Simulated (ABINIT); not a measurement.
# Bands of GaAs along high-symmetry lines

GaAs in the cubic space group F4̄3m; a = 5.654 Å. The plot shows bands taken from a PBE calculation by ABINIT (a plane-wave cutoff of 1225 eV). Dots are the computed points. Zero is the top of the valence band.

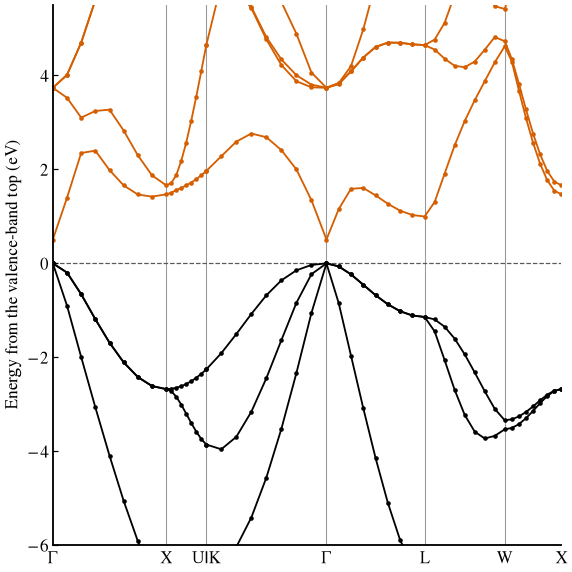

## Exercises

1. Where on the path is the highest filled state?
2. Where does the lowest empty state lie?
3. Is the gap on this path direct, and how large is it?

## Answers

1. At Γ.
2. At Γ.
3. Direct, 0.51 eV.

Gaps from PBE tend to fall short of measured ones, often by a third or more. The run leaves out spin–orbit coupling, which splits some of these bands by up to a few tenths of an eV.

Wall times in the study that this comes from, which may hold more runs than are used here (ABINIT, PBE, GaAs, 2 atoms, cutoff 45 Ha), all on 4 MPI ranks of Arm Neoverse V1, shared host:

| run | k-mesh | wall time |
| --- | --- | --- |
| SCF | 6×6×6 | 25 s |
| bands | – | 29 s |

Each time is that of one step. Some steps read the files of earlier runs, which need not all be listed here.
